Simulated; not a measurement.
# Zn on the P site in Zn₂P₂O₇: how the atoms around it move

Zn on the P site in Zn₂P₂O₇, a crystal with space group C2/m: charge state −1, in a supercell of 88 atoms whose total spin moment was set to 2 μB. The atoms were relaxed with PBEsol.

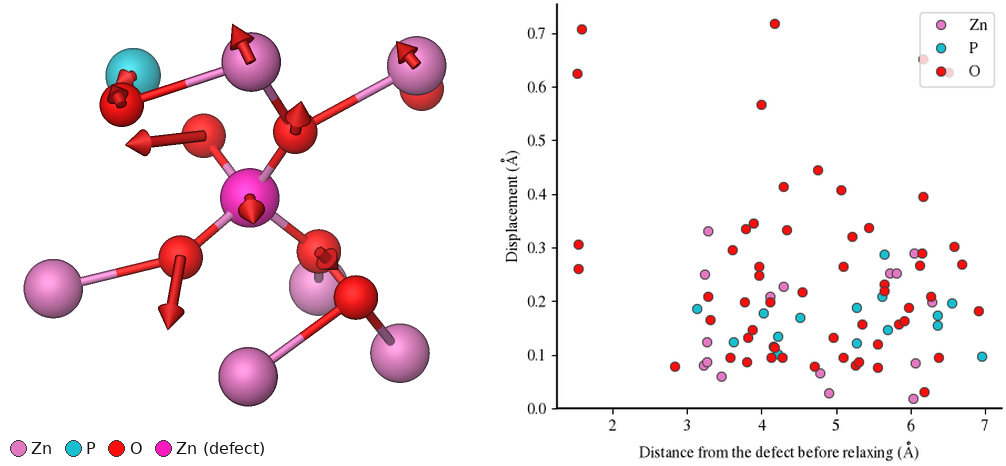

Left: the surroundings of the defect before relaxing, with arrows 2 times as long as the displacements. Right: how far each other atom moves.

The nearest neighbours of the Zn atom are four O. Their distance from it grows from 1.54 to 1.86 Å on average. Most of their motion is sideways. Zn itself leaves the site's centre by 0.32 Å. The largest displacement of another atom is 0.72 Å; beyond 4.5 Å, half the shortest distance between a defect and its periodic image, no atom moves by more than 0.66 Å.

Cost of the run (relaxation of atoms, PBEsol, spin-polarised, Zn17P15O56, 88 atoms, charge -1, k-mesh 1×1×1, cutoff 420 eV): 11 min of wall time on 4 threads of Arm Neoverse V2, shared host.
